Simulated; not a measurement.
# The crystal structure of GaCl₃

GaCl₃ in the monoclinic space group C2/m, a = 12.094 Å, b = 6.972 Å, c = 7.282 Å and β = 124.5°. This is the relaxed structure, by PBEsol.

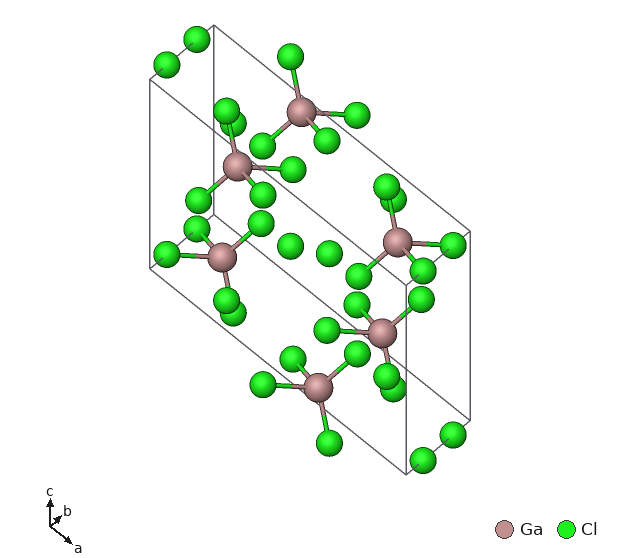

Thin lines mark the conventional cell. Atoms beyond the cell are drawn where they complete the neighbours of those inside.

Around each Ga lie four Cl, two at 2.11–2.13 Å and two at 2.31 Å. The bonds drawn end within small groups of atoms, which aren't bound to one another.

The conventional cell holds 4 formula units in 505.8 Å³, which makes a density of 2.31 g/cm³. The run says nothing on whether this crystal structure is the stable one.

The run (cell relaxation, PBEsol, GaCl3, 8 atoms, k-mesh 5×5×5, cutoff 420 eV) took 6.5 min on 1 thread of Arm Neoverse N1, shared host.
